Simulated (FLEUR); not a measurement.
## Energy of Ge along an even scaling of the cell

System: Ge (I4₁/amd, 2 atoms in the cell).
Method: Kohn-Sham DFT of a periodic cell, PBEsol, all-electron, no spin polarisation (FLEUR MaX-R8.1 (later development tree)).

The 5 runs differ only in the geometry, by an even scaling of the cell at fixed fractional positions. The structure derives from a Materials Project entry.

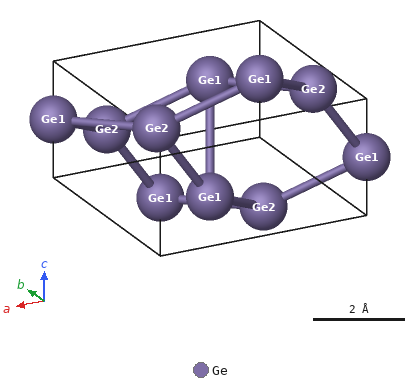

Figure 1. The structure of run 3 (ball-and-stick view of the cell 2 times as large as that of the calculation, set on its symmetry axes, seen at an oblique angle; atoms are numbered from 1 in the order of the input).

## Input of run 3
```
<?xml version="1.0" encoding="UTF-8" standalone="no"?>
<fleurInput fleurInputVersion="0.39">
   <comment>
      Ge                                                                                                  
   </comment>
   <calculationSetup>
      <cutoffs Kmax="4.34" Gmax="13.4" GmaxXC="13.4" numbands="0"/>
      <scfLoop itmax="60" minDistance="0.00001" maxIterBroyd="15" imix="Anderson" alpha="0.05" precondParam="0.0" spinf="2.0" sdNocoIR="T"/>
      <coreElectrons ctail="T" frcor="F" kcrel="0" coretail_lmax="0"/>
      <xcFunctional name="PBEs" relativisticCorrections="F"/>
      <magnetism jspins="1"/>
      <soc l_soc="F" theta="0.0" phi="0.0" spav="F"/>
      <expertModes spex="0" secvar="F"/>
      <geometryOptimization l_f="F" forcealpha="1.0" forcemix="BFGS" epsdisp="0.00001" epsforce="0.00001"/>
      <ldaU l_linMix="F" mixParam="0.05" spinf="1.0"/>
   </calculationSetup>
   <cell>
      <bzIntegration valenceElectrons="44.0" mode="hist" fermiSmearingEnergy="0.00183747">
         <kPointListSelection listName="default-1"/>
         <!-- k-points included here -->
         <xi:include xmlns:xi="http://www.w3.org/2001/XInclude" href="kpts.xml"> </xi:include>
      </bzIntegration>
      <!-- symmetry operations included here -->
      <xi:include xmlns:xi="http://www.w3.org/2001/XInclude" href="sym.xml"> </xi:include>
      <bulkLattice scale="1.0000000000">
         <bravaisMatrix>
            <row-1>   -4.8650804795084124     4.8650804795084124     2.6407271787013786</row-1>
            <row-2>    4.8650804795084124    -4.8650804795084124     2.6407271787013786</row-2>
            <row-3>    4.8650804795084124     4.8650804795084124    -2.6407271787013786</row-3>
         </bravaisMatrix>
      </bulkLattice>
   </cell>
   <atomSpecies>
      <species name="Germanium (Ge)" element="Ge" atomicNumber="32">
         <mtSphere radius="2.26" gridPoints="771" logIncrement="0.016"/>
         <atomicCutoffs lmax="9" lnonsphr="7"/>
         <electronConfig flipSpins="F">
            <coreConfig>(1s1/2) (2s1/2) (2p1/2) (2p3/2)</coreConfig>
            <valenceConfig>(3s1/2) (3p1/2) (3p3/2) (4s1/2) (3d3/2) (3d5/2) (4p1/2) (4p3/2)</valenceConfig>
            <stateOccupation state="(4p1/2)" spinUp="0.333333" spinDown="0.333333"/>
            <stateOccupation state="(4p3/2)" spinUp="0.666667" spinDown="0.666667"/>
         </electronConfig>
         <energyParameters s="4" p="4" d="3" f="4"/>
         <lo type="SCLO" l="0" n="3" eDeriv="0"/>
         <lo type="SCLO" l="1" n="3" eDeriv="0"/>
         <lo type="SCLO" l="1" n="3" eDeriv="1"/>
         <lo type="HELO" l="2" n="4" eDeriv="0"/>
         <lo type="HELO" l="2" n="4" eDeriv="1"/>
         <lo type="SCLO" l="3" n="4" eDeriv="2"/>
      </species>
   </atomSpecies>
   <atomGroups>
      <atomGroup species="Germanium (Ge)">
         <relPos label="                   1">-3.000/8.000 3.000/8.000 -1.000/4.000</relPos>
         <relPos label="                   2">3.000/8.000 -3.000/8.000 1.000/4.000</relPos>
         <force calculate="T" relaxXYZ="TTT"/>
      </atomGroup>
   </atomGroups>
   <output dos="F" band="F" slice="F">
      <checks vchk="F" cdinf="F"/>
      <bandDOS minEnergy="-.5*Htr" maxEnergy="0.5*Htr" sigma="0.015" storeEVData="T"/>
      <vacuumDOS vacdos="F" integ="F" star="F" nstars="0" locx1="0.0" locy1="0.0" locx2="0.0" locy2="0.0" nstm="0" tworkf="0.0"/>
      <unfoldingBand unfoldBand="F" supercellX="1" supercellY="1" supercellZ="1"/>
      <plotting iplot="0" polar="F">
         <plot TwoD="T" vec1="  1.0  0.0  0.0" vec2="  0.0  1.0  0.0" vec3="  0.0  0.0  1.0" zero="  0.0  0.0  0.0" file="plot"/>
      </plotting>
      <chargeDensitySlicing numkpt="0" minEigenval="0.0" maxEigenval="0.0" nnne="0" pallst="F"/>
      <specialOutput eonly="F"/>
      <moessbauerParams electricFieldGradient="T" isomerShift="T" coreHyperfine="T" valenceHyperfine="T"/>
      <magneticCircularDichroism mcd="F" energyLo="-10.0" energyUp="0.0"/>
   </output>
  <!-- We include the file relax.xml here to enable relaxations (see documentation) -->
  <xi:include xmlns:xi="http://www.w3.org/2001/XInclude" href="relax.xml"> <xi:fallback/> </xi:include>
</fleurInput>
```

Command:
```bash
inpgen -f crystal.txt -profile fastHighL; fleur_MPI
```

Run 2 has the same physical settings and fractional positions; its lattice vectors (Å) are:
```
  -2.539695    2.539695    1.378526
   2.539695   -2.539695    1.378526
   2.539695    2.539695   -1.378526
```

## Results, with one run withheld

```tsv
run	volume per atom (Å³)	free energy per atom, from the lowest run given (meV)
1	17.413	13.69
2	17.783	?
3	18.524	0.00
4	19.265	9.20
5	19.636	18.24
```

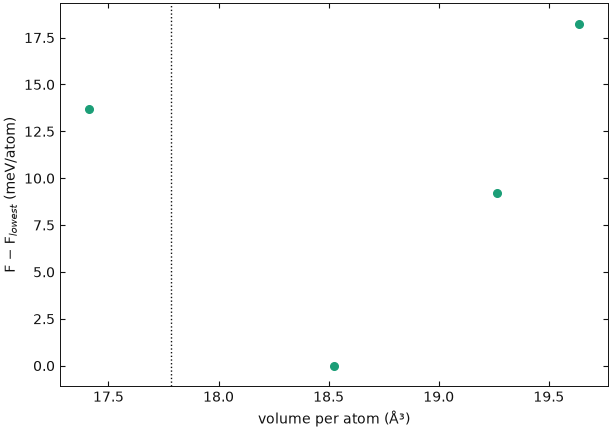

Figure 2. Free energy per atom of the runs given; the dotted line marks run 2.

Fit the runs given and predict run 2.

A quadratic polynomial in V^(−2/3) (the Birch–Murnaghan form), fitted to the 4 runs given, misses them by at most 0.02 meV per atom. With x = V^(−2/3) − 0.14206 Å⁻², it reads F = 0.83466 − 1440.9 x + 4.9092e+05 x² (meV per atom). At run 2 it gives 4.97 meV per atom, and the run itself gives 4.91. The fit has its minimum at 18.391 Å³ per atom, where V d²F/dV² gives 78.3 GPa. Cell shape and fractional positions are held, so this is the stiffness under even scaling; the relaxed bulk modulus wasn't computed.

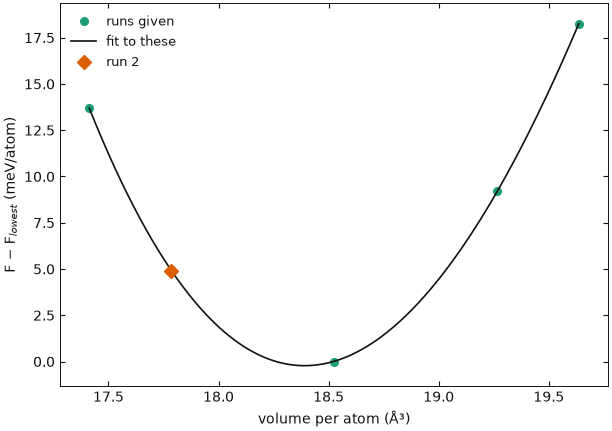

Figure 3. The fit and the withheld run.

## Output (run 2)
```
Welcome to FLEUR        (www.flapw.de)
      MaX-Release 8.1          (www.max-centre.eu)

 ========== k-point set info ==========
 Selected k-point list: default-1
 k-point list type: mesh
 11 x 11 x 11
 Number of k points: 126

 ------------Calculation Setup---------------------------
 Number of MPI-tasks      :            1
 Number of PE/node        :            1
 Number of OMP-threads    :            1
 Most efficient MPI parallelization for:
           1           2           3           6           7           9          14          18          21          42          63         126
 Additional eigenvalue parallelization possible
 Number of basis functions:          434
 Approximate size of matrices (H+S) per k-point:         0.003 GB
 --------------------------------------------------------

 Iteration:     1   Distance:       5.14853036 me/bohr^3

 Iteration:     2   Distance:       4.75269204 me/bohr^3

 Iteration:     3   Distance:       2.18132365 me/bohr^3

 Iteration:     4   Distance:       0.19149049 me/bohr^3

 Iteration:     5   Distance:       0.16334402 me/bohr^3

 Iteration:     6   Distance:       0.02119888 me/bohr^3

 Iteration:     7   Distance:       0.01169437 me/bohr^3

 Iteration:     8   Distance:       0.00192250 me/bohr^3

 Iteration:     9   Distance:       0.00034115 me/bohr^3

 Iteration:    10   Distance:       0.00021059 me/bohr^3

 Iteration:    11   Distance:       0.00001238 me/bohr^3

 Iteration:    12   Distance:       0.00000178 me/bohr^3

 ********************************************************************
 Run finished successfully
 Stop message:
   all done
 ********************************************************************
```

Timing: 5 timed runs behind this (PBEsol equation of state; inputs of 2 atoms) needed 69 to 81 s of wall time each (median 75 s), on one thread of Arm Neoverse V1. The hosts were shared with other jobs, which can slow a run.
